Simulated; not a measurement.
**Single-point calculation of Eu**

- system: Eu (Im-3m, 3 atoms in the cell)
- method: DFT, PBE, PAW with the program's default frozen-core files, scalar-relativistic

The structure derives from an entry of the Crystallography Open Database. It belongs to a series of runs on one base structure; here: moments start ++- on spinors, PAW files. Figures and captions count atoms from 1; the log counts them from 0 in places.

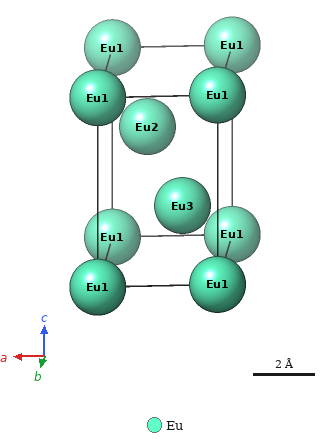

Figure 1. The structure as given in the input (spheres-only view of the reduced cell, seen at an oblique angle; atoms are numbered from 1 in the order of the input).

### Input
```yaml
crystal:
  lattice:
    - [-2.303, 2.303, 2.303]
    - [4.606, 0.0, 4.606]
    - [4.606, 4.606, 0.0]
  atoms:
    - { symbol: Eu, position: [0.0, 0.0, 0.0], spin: 7.1, spin_axis: [0.0, 0.0, 1.0] }
    - { symbol: Eu, position: [0.3333333333, 0.3333333333, 0.3333333333], spin: 7.1, spin_axis: [0.0, 0.0, 1.0] }
    - { symbol: Eu, position: [0.6666666667, 0.6666666667, 0.6666666667], spin: 7.1, spin_axis: [0.0, 0.0, -1.0] }
magnetization:
  noncollinear: true
kpoints:
  mp_grid: { grid: [8, 6, 6] }
scf:
  occupations: { method: fermi_dirac, width: 0.05 }
hamiltonian:
  xc: pbe
  pseudopotentials: { kind: paw }
output:
  eigenvalues: false
```

Launched with:
```bash
dft run input.yaml --threads 2 --pin off --max-ram 6144MiB --backend cpu --events-out ev --progress --plain --runs-dir out
```

### The program's output
```
settings of this run that can trade accuracy for cost: output.eigenvalues: false. Do not mix this run's numbers with those of runs without the same settings; the input reference describes each key
band count auto-derived: 90, from the close of a first SCF at 62 (N_el = 51.0; filled up to band 51; 62 by the electrons, moments and atoms)
Engine: dft, aarch64-unknown-linux-gnu
Pseudopotentials: kind: paw
Pseudopotential: Eu, paw, valence charge 17, recommended cutoff 420 eV (normal), Eu.paw
Functional definition: PBE
  parameter kappa = 0.804
  parameter beta = 0.06672455060314922
  exchange = pbe_x(kappa = kappa, mu = beta*pi^2/3)
  correlation = pbe_c(beta = beta)
this run first makes a single point of its starting geometry on two collinear spin channels, or without spin where it has no moments, for its own SCFs to start from. `scf.lower_state_search: off` leaves that single point out
Crystal: 3 atoms, lattice volume = 146.576 Å³
Basis set: ecut = 420 eV, 2833 PW (Γ)
Bands: 45, of which v1, the nominal top of the filled ones, is band 26 counted from 1 (25 counted from 0)
Symmetry: 12 space group operations
Space group: P-3m1 (ITA 164), of the structure as read, at distance tolerance 5.3e-5 Å
Magnetic group: BNS 164.85 (UNI 1315), of the structure as read, at distance tolerance 5.3e-5 Å
k-points: 44 of 288
Non-local potential: Eu, projectors of the file, l = 0: 3, l = 1: 2, l = 2: 2, l = 3: 3
PAW form: soft (Blöchl's): semilocal exchange-correlation on the pseudo side does not see the compensation charge
PAW one-centre angular grid: Eu, 590 points (default); XC on 64 Gauss nodes
Initial density: superposition of atomic densities (chi_scale 0.1, normalization cell)
Starting moments: Σ|m| = 21.3 μB on 3 of 3 sites
Initial wavefunctions: pseudopotential atomic-orbital guess
Functional: x = pbe(κ = 0.804, μ = 0.2195149727645171), c = pbe(β = 0.06672455060314922)
iter 1 solved again at ethr=2.46e-3 eV; its pass at ethr=3.10e-3 eV (dr2=1.26e0 eV) is discarded
SCF iter   1: F=—  HF=-26295.775065 eV  |F-HF|=—  |Δ(HF+E_count)|=         —  Δρ=4.06e-2 (↑4.06e-2 ↓3.15e-2)  dr2=1.26e0  dr2_m=1.39e0  M=7.176 μB ∫|m|=20.930 μB  β_m=0.30  ethr=2.46e-3  ⟨swp⟩=1.0  Hψ=18848  notcnv=0
Mixer restart at iter 1: flushing history
preconditioner: auto → Kerker (q_TF=auto, 2.288 Å⁻¹)  [metal: Δε(μ)=0.011 eV  Ē_g=3.564 eV  σ=0.050 eV  W_gap=0.05  n_scr=32 (ndim 8)  ℏωp=15.9 eV  f_vac=0.000  D(μ)=16.31/eV (n_scr^D=232)]
spin=Collinear: Kerker preconditioning applied to the charge; magnetization (m = ρ↑ − ρ↓) channel mixes plain (no charge-response kernel on spin).
SCF iter   2: F=—  HF=-26296.810630 eV  |F-HF|=—  |Δ(HF+E_count)|=    1.04e0  Δρ=2.55e-2 (↑2.55e-2 ↓2.02e-2)  dr2=4.31e-1  dr2_m=5.79e-1  M=7.155 μB ∫|m|=20.909 μB  β_m=0.47  ethr=2.46e-3  ⟨swp⟩=3.9  Hψ=8380  notcnv=0
SCF iter   3: F=—  HF=-26298.207778 eV  |F-HF|=—  |Δ(HF+E_count)|=    1.40e0  Δρ=1.37e-2 (↑1.37e-2 ↓1.01e-2)  dr2=2.38e-1  dr2_m=1.30e-1  M=7.160 μB ∫|m|=21.055 μB  β_m=0.72  ethr=8.45e-4  ⟨swp⟩=3.8  Hψ=8828  notcnv=0  defer=678
SCF iter   4: F=—  HF=-26299.189807 eV  |F-HF|=—  |Δ(HF+E_count)|=   9.82e-1  Δρ=4.45e-3 (↑4.45e-3 ↓3.94e-3)  dr2=1.17e-1  dr2_m=5.53e-3  M=7.216 μB ∫|m|=21.367 μB  β_m=0.86  ethr=4.67e-4  ⟨swp⟩=4.4  Hψ=8903  notcnv=0  defer=750
SCF iter   5: F=—  HF=-26299.274920 eV  |F-HF|=—  |Δ(HF+E_count)|=   8.51e-2  Δρ=1.60e-3 (↑9.50e-4 ↓1.60e-3)  dr2=8.57e-3  dr2_m=5.42e-4  M=7.246 μB ∫|m|=21.481 μB  β_m=0.93  ethr=2.30e-4  ⟨swp⟩=4.1  Hψ=8922  notcnv=0  defer=834
SCF iter   6: F=—  HF=-26299.279636 eV  |F-HF|=—  |Δ(HF+E_count)|=   4.72e-3  Δρ=1.95e-3 (↑4.97e-4 ↓1.95e-3)  dr2=6.99e-3  dr2_m=1.25e-3  M=7.226 μB ∫|m|=21.459 μB  β_m=0.93  ethr=1.68e-5  ⟨swp⟩=2.6  Hψ=7228  notcnv=0  defer=837
SCF iter   7: F=—  HF=-26299.277068 eV  |F-HF|=—  |Δ(HF+E_count)|=   2.57e-3  Δρ=7.69e-4 (↑7.69e-4 ↓3.07e-4)  dr2=1.32e-3  dr2_m=2.23e-4  M=7.235 μB ∫|m|=21.454 μB  β_m=0.89  ethr=1.37e-5  ⟨swp⟩=2.5  Hψ=7249  notcnv=0  defer=844
SCF iter   8: F=—  HF=-26299.277435 eV  |F-HF|=—  |Δ(HF+E_count)|=   3.68e-4  Δρ=8.20e-5 (↑6.06e-5 ↓8.20e-5)  dr2=1.63e-5  dr2_m=2.66e-6  M=7.236 μB ∫|m|=21.460 μB  β_m=0.95  ethr=2.58e-6  ⟨swp⟩=2.2  Hψ=6947  notcnv=0  defer=845
SCF iter   9: F=—  HF=-26299.277454 eV  |F-HF|=—  |Δ(HF+E_count)|=   1.83e-5  Δρ=4.50e-5 (↑4.50e-5 ↓2.90e-5)  dr2=3.03e-6  dr2_m=9.18e-7  M=7.238 μB ∫|m|=21.463 μB  β_m=0.97  ethr=3.19e-8  ⟨swp⟩=2.1  Hψ=6305  notcnv=0  defer=845
SCF iter  10: F=—  HF=-26299.277457 eV  |F-HF|=—  |Δ(HF+E_count)|=   3.24e-6  Δρ=1.50e-5 (↑1.50e-5 ↓1.07e-5)  dr2=3.92e-7  dr2_m=1.40e-7  M=7.238 μB ∫|m|=21.465 μB  β_m=0.99  ethr=5.95e-9  ⟨swp⟩=2.3  Hψ=6312  notcnv=0  defer=845
SCF iter  11: F=—  HF=-26299.277458 eV  |F-HF|=—  |Δ(HF+E_count)|=   1.46e-6  Δρ=6.51e-6 (↑4.68e-6 ↓6.51e-6)  dr2=6.39e-8  dr2_m=3.36e-8  M=7.238 μB ∫|m|=21.466 μB  β_m=0.99  ethr=7.68e-10  ⟨swp⟩=2.5  Hψ=6390  notcnv=0  defer=845
SCF iter  12: F=-26299.277459 eV  HF=-26299.277459 eV  |F-HF|=3.00e-8  |Δ(HF+E_count)|=   4.16e-7  Δρ=5.74e-6 (↑3.82e-6 ↓5.74e-6)  dr2=7.22e-8  dr2_m=1.95e-8  M=7.238 μB ∫|m|=21.467 μB  ethr=1.25e-10  ⟨swp⟩=1.5  Hψ=11389  notcnv=0
SCF 1 converged in 12 iterations: F = -26299.277459 eV  dr2 = 7.22e-8
  greatest PAW one-centre occupation: 1.001 electrons in one spin orbital (limit 2), on the Eu atom at site 2 (counted from 0), in its partial waves of l = 0
this run first made a single point of its starting geometry. This run's own SCFs start from that state's density, with starting moments (7.02, 7.02, -7.00 Bohr magnetons, atom by atom). Of at least 1 other set(s) of starting moments it isn't known whether they lead lower.
Bands: 90, of which v1, the nominal top of the filled ones, is band 51 counted from 1 (50 counted from 0)
Symmetry: 12 space group operations + 12 with time reversal
Moments: of one size on atoms that these operations exchange, one fixing the others by the rotation that the starting moments gave each, and all in one plane where the starting moments lie in one or along one axis (crystal.symmetry.detect: false holds none)
Initial density: read from a saved state, or passed on in memory by an earlier SCF of this step, an earlier step, the calling program or the single point that the run made first
Stability of the state it starts from, as read at its close in the collinear treatment: not read negative (Ritz values of 1 − χ₀K, real part plus size of imaginary part, from 0.49 to 0.56, by its mixing steps under the symmetry group of the SCF that read it); its run was given moments
Starting moments: Σ|m| = 21.3 μB on 3 of 3 sites; this step starts from the density that it was given
iter 1 solved again at ethr=3.87e-7 eV; its pass at ethr=3.10e-3 eV (dr2=1.97e-4 eV) is discarded
SCF iter   1: F=—  HF=-26299.277454 eV  |F-HF|=—  |Δ(HF+E_count)|=         —  Δρ=7.62e-6  dr2=7.16e-8  dr2_m=1.95e-8  ethr=3.87e-7  |M|=7.24e0 ∫|m|=2.15e1 μB  |m|>n=0.0e0 m-floor=0.0e0 τ_xc=0.0e0  β_m=0.30  ⟨swp⟩=3.6  Hψ=27137  notcnv=0
eigensolver tolerance schedule: the retry pair's looser diagonalisation over-reported the residual by 2754.64 of it (diagonalisation noise at 0.52 of the residual, at the tolerance the schedule requests for it); recorded, not acted on — ethr = c·dr2/N_el stays at c = 1.0e-1
preconditioner: auto → Kerker (q_TF=auto, 2.288 Å⁻¹)  [metal: Δε(μ)=0.019 eV  Ē_g=11.074 eV  σ=0.050 eV  W_gap=0.10  n_scr=32 (ndim 8)  ℏωp=20.6 eV  f_vac=0.000  D(μ)=3.58/eV (n_scr^D=26)]
spin=Noncollinear: Kerker preconditioning applied to the charge; magnetization (m_x, m_y, m_z) channels mix plain (no charge-response kernel on spin).
SCF iter   2: F=—  HF=-26299.277459 eV  |F-HF|=—  |Δ(HF+E_count)|=   4.85e-6  Δρ=7.84e-6  dr2=6.75e-8  dr2_m=2.06e-8  ethr=1.40e-10  |M|=7.24e0 ∫|m|=2.15e1 μB  |m|>n=0.0e0 m-floor=0.0e0 τ_xc=0.0e0  β_m=0.23  ⟨swp⟩=4.8  Hψ=11381  notcnv=0
SCF iter   3: F=-26299.277459 eV  HF=-26299.277459 eV  |F-HF|=3.65e-8  |Δ(HF+E_count)|=   1.12e-9  Δρ=4.07e-6  dr2=4.24e-9  dr2_m=5.55e-9  ethr=1.32e-10  |M|=7.24e0 ∫|m|=2.15e1 μB  |m|>n=0.0e0 m-floor=0.0e0 τ_xc=0.0e0  ⟨swp⟩=1.1  Hψ=8593  notcnv=0
SCF 2 converged in 3 iterations: F = -26299.277459 eV  dr2 = 4.24e-9
  greatest PAW one-centre occupation: 0.989 electrons in one spin orbital (limit 2), on the Eu atom at site 2 (counted from 0), in its partial waves of l = 0
Moments: of one size on atoms that these operations exchange, one fixing the others by the rotation that the starting moments gave each, and all in one plane where the starting moments lie in one or along one axis (crystal.symmetry.detect: false holds none)
Starting moments: Σ|m| = 21.03 μB on 3 of 3 sites; this step starts from the density that it was given
iter 1 solved again at ethr=1.97e-5 eV; its pass at ethr=3.10e-3 eV (dr2=1.00e-2 eV) is discarded
SCF iter   1: F=—  HF=-26299.269667 eV  |F-HF|=—  |Δ(HF+E_count)|=         —  Δρ=3.68e-3  dr2=1.18e-2  dr2_m=4.55e-3  ethr=1.97e-5  |M|=2.15e1 ∫|m|=2.15e1 μB  |m|>n=0.0e0 m-floor=0.0e0 τ_xc=7.9e-33  β_m=0.30  ⟨swp⟩=3.5  Hψ=23504  notcnv=0
preconditioner: auto → Kerker (q_TF=auto, 2.288 Å⁻¹)  [metal: Δε(μ)=0.008 eV  Ē_g=7.970 eV  σ=0.050 eV  W_gap=0.04  n_scr=32 (ndim 8)  ℏωp=18.4 eV  f_vac=0.000  D(μ)=3.97/eV (n_scr^D=26)]
spin=Noncollinear: Kerker preconditioning applied to the charge; magnetization (m_x, m_y, m_z) channels mix plain (no charge-response kernel on spin).
SCF iter   2: F=—  HF=-26299.280176 eV  |F-HF|=—  |Δ(HF+E_count)|=   1.05e-2  Δρ=3.05e-3  dr2=2.29e-3  dr2_m=3.13e-3  ethr=1.97e-5  |M|=2.16e1 ∫|m|=2.16e1 μB  |m|>n=0.0e0 m-floor=0.0e0 τ_xc=8.9e-33  β_m=0.27  ⟨swp⟩=4.2  Hψ=9677  notcnv=0  defer=238
SCF iter   3: F=—  HF=-26299.284798 eV  |F-HF|=—  |Δ(HF+E_count)|=   4.62e-3  Δρ=2.38e-3  dr2=9.02e-4  dr2_m=1.91e-3  ethr=4.50e-6  |M|=2.16e1 ∫|m|=2.16e1 μB  |m|>n=0.0e0 m-floor=0.0e0 τ_xc=9.6e-33  β_m=0.25  ⟨swp⟩=2.3  Hψ=5484  notcnv=0  defer=504
SCF iter   4: F=—  HF=-26299.296203 eV  |F-HF|=—  |Δ(HF+E_count)|=   1.14e-2  Δρ=1.95e-3  dr2=1.14e-3  dr2_m=1.27e-3  ethr=1.77e-6  |M|=2.17e1 ∫|m|=2.17e1 μB  |m|>n=0.0e0 m-floor=0.0e0 τ_xc=1.1e-32  β_m=0.20  ⟨swp⟩=2.9  Hψ=5795  notcnv=0  defer=505
SCF iter   5: F=—  HF=-26299.305497 eV  |F-HF|=—  |Δ(HF+E_count)|=   9.29e-3  Δρ=1.15e-3  dr2=6.28e-5  dr2_m=4.44e-4  ethr=1.77e-6  |M|=2.18e1 ∫|m|=2.18e1 μB  |m|>n=0.0e0 m-floor=0.0e0 τ_xc=1.2e-32  β_m=0.44  ⟨swp⟩=3.2  Hψ=6806  notcnv=0  defer=525
SCF iter   6: F=—  HF=-26299.311816 eV  |F-HF|=—  |Δ(HF+E_count)|=   6.32e-3  Δρ=5.64e-4  dr2=4.88e-4  dr2_m=1.07e-4  ethr=1.23e-7  |M|=2.21e1 ∫|m|=2.21e1 μB  |m|>n=0.0e0 m-floor=0.0e0 τ_xc=1.4e-32  β_m=0.49  ⟨swp⟩=4.4  Hψ=9205  notcnv=0  defer=659
SCF iter   7: F=—  HF=-26299.312332 eV  |F-HF|=—  |Δ(HF+E_count)|=   5.17e-4  Δρ=1.75e-4  dr2=1.75e-5  dr2_m=1.02e-5  ethr=1.23e-7  |M|=2.21e1 ∫|m|=2.21e1 μB  |m|>n=0.0e0 m-floor=0.0e0 τ_xc=1.4e-32  β_m=0.72  ⟨swp⟩=3.3  Hψ=7913  notcnv=0  defer=1015
SCF iter   8: F=—  HF=-26299.312417 eV  |F-HF|=—  |Δ(HF+E_count)|=   8.46e-5  Δρ=1.52e-4  dr2=1.75e-5  dr2_m=7.79e-6  ethr=3.42e-8  |M|=2.21e1 ∫|m|=2.21e1 μB  |m|>n=0.0e0 m-floor=0.0e0 τ_xc=1.4e-32  β_m=0.86  ⟨swp⟩=3.2  Hψ=6196  notcnv=0  defer=1021
SCF iter   9: F=—  HF=-26299.312474 eV  |F-HF|=—  |Δ(HF+E_count)|=   5.72e-5  Δρ=4.49e-5  dr2=1.62e-6  dr2_m=6.78e-7  ethr=3.42e-8  |M|=2.21e1 ∫|m|=2.21e1 μB  |m|>n=0.0e0 m-floor=0.0e0 τ_xc=1.4e-32  β_m=0.87  ⟨swp⟩=3.1  Hψ=5080  notcnv=0  defer=1021
SCF iter  10: F=—  HF=-26299.312479 eV  |F-HF|=—  |Δ(HF+E_count)|=   4.81e-6  Δρ=1.88e-5  dr2=1.91e-7  dr2_m=1.19e-7  ethr=3.18e-9  |M|=2.22e1 ∫|m|=2.22e1 μB  |m|>n=0.0e0 m-floor=0.0e0 τ_xc=1.4e-32  β_m=0.93  ⟨swp⟩=2.8  Hψ=5216  notcnv=0  defer=1021
iter 11 met the thresholds in force, and the SCF goes on: an eigenvalue changes by 0.93 meV, over its tolerance of 0.50 meV (output.eigenvalues, Limitations)
SCF iter  11: F=-26299.312480 eV  HF=-26299.312480 eV  |F-HF|=8.12e-8  |Δ(HF+E_count)|=   8.42e-7  Δρ=9.22e-6  dr2=4.48e-8  dr2_m=2.86e-8  ethr=1.96e-10  |M|=2.22e1 ∫|m|=2.22e1 μB  |m|>n=0.0e0 m-floor=0.0e0 τ_xc=1.4e-32  β_m=0.97  ⟨swp⟩=4.0  Hψ=9200  notcnv=0
SCF iter  12: F=-26299.312480 eV  HF=-26299.312480 eV  |F-HF|=2.28e-9  |Δ(HF+E_count)|=   3.04e-7  Δρ=3.24e-6  dr2=1.06e-8  dr2_m=3.53e-9  ethr=8.78e-11  |M|=2.22e1 ∫|m|=2.22e1 μB  |m|>n=0.0e0 m-floor=0.0e0 τ_xc=1.4e-32  ⟨swp⟩=1.3  Hψ=10338  notcnv=0
SCF 3 converged in 12 iterations: F = -26299.312480 eV  dr2 = 1.06e-8
  greatest PAW one-centre occupation: 0.989 electrons in one spin orbital (limit 2), on the Eu atom at site 1 (counted from 0), in its partial waves of l = 0
WARN: the input's starting moments oppose each other, a small turn of the moments of their close lowers its levels, and an SCF from the close's moments turned to (7.01 along [0, 0, -1], 7.01 along [0, 0, -1], 7.01 along [0, 0, -1] Bohr magnetons, atom by atom) closed 35.02 meV lower in free energy than the state that they led to (-26299.277459 eV): every number and product of the report is of that SCF, unless a later one, a look outside its group or a two-sided probe led on from there, or a search from the state of the run's own order led to another. To have the other state, type scf.lower_state_search: off, or lock its moments (magnetization.spin_locking)
SCF converged after 12 iterations
Stability not checked: this state was not tested for a lower state beside it, because this non-collinear magnet's GGA is evaluated by the locally collinear projection, under which the energy is not smooth in the magnetisation (locally_collinear_gga; see scf.lower_state_search)
an eigenvalue changed by more than its tolerance at an iteration that met the thresholds in force, so the SCF went on 1 time: the last check found none over its tolerance
Magnetization: |M| = 22.1525 μB,  M = (+0.0000, +0.0000, -22.1525) μB
Absolute magnetization: 22.1525 μB (∫|m|, with the PAW one-centre terms)
Moment direction: held on its axis by an average over the rotations of spin about it
  site 0: m = (+0.0000, +0.0000, -7.1033) μB, |m| = 7.1033 μB  (R = 1.65 Å)
  site 1: m = (+0.0000, +0.0000, -7.1033) μB, |m| = 7.1033 μB  (R = 1.65 Å)
  site 2: m = (+0.0000, +0.0000, -7.1033) μB, |m| = 7.1033 μB  (R = 1.65 Å)
Free energy (F): -26299.312480 eV
Harris-Foulkes:  -26299.312480 eV  (|F-HF|=2.28e-9)
Internal energy: -26299.268218 eV  (E = F + TS)
E sigma→0 (E₀):  -26299.290349 eV
Entropy (-TS):   -0.044262 eV (-14.754 meV/atom)
Fermi energy:    7.655334 eV
--- Per-component energies (eV) ---
  E_band       = -216.414907
  E_kinetic    = 1043.379081
  E_local      = -6877.183143  (includes V_loc(G=0)·N_el)
  E_nonlocal   = 1430.575068
  E_hartree    = 2730.620885
  E_xc         = -525.661987
  E_vxc        = -600.545117  (∫ρ·V_xc dr)
  E_paw        = -19168.954789  (= ΣΔE_a)
  E_vpaw       = -673.883737  (= ΣTr[D̂ρ^β])
  E_aug_tail   = -0.000000  (compensation charges beyond the density's cutoff)
  E_ewald      = -4932.043332
  E_smearing   = -0.044262  (= −TS)
  E_closure    = -0.000000  (closes the sum)
  Σ components = -26299.312480   (vs F -26299.312480, Δ=0.00e0)
settings of this run that can trade accuracy for cost: output.eigenvalues: false. Do not mix this run's numbers with those of runs without the same settings; the input reference describes each key
```

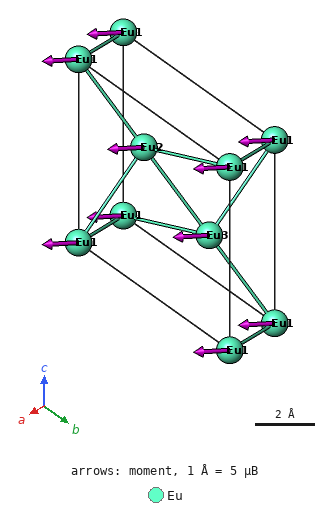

Figure 2. Magnetic moments of the sites as pink arrows (ball-and-stick view of the reduced cell, seen slightly off an axis; atoms are numbered from 1 in the order of the input); small moments hardly show. Site moments: all 3 Eu atoms (6.53 μB). They are counted near the atoms and needn't add up to the moment of the cell.

### Summary

| quantity | value |
| --- | --- |
| outcome | converged |
| space group (tolerance 0.01 Å) | Im-3m (229) |
| electrons treated | 51 |
| free energy | −26299.3125 eV |
| Fermi energy | 7.655 eV |
| net moment of the cell | 22.15 μB |
| integrated absolute moment | 22.15 μB |
| hardware | 2 threads of Arm Neoverse V1, 24 GiB of memory available, shared host |
| wall time | 3 min (CPU time 5.9 min) |
| peak memory | 1.3 GiB |

The electronic state found may not be the lowest one. Notes on the run: another magnetic order may lie lower.
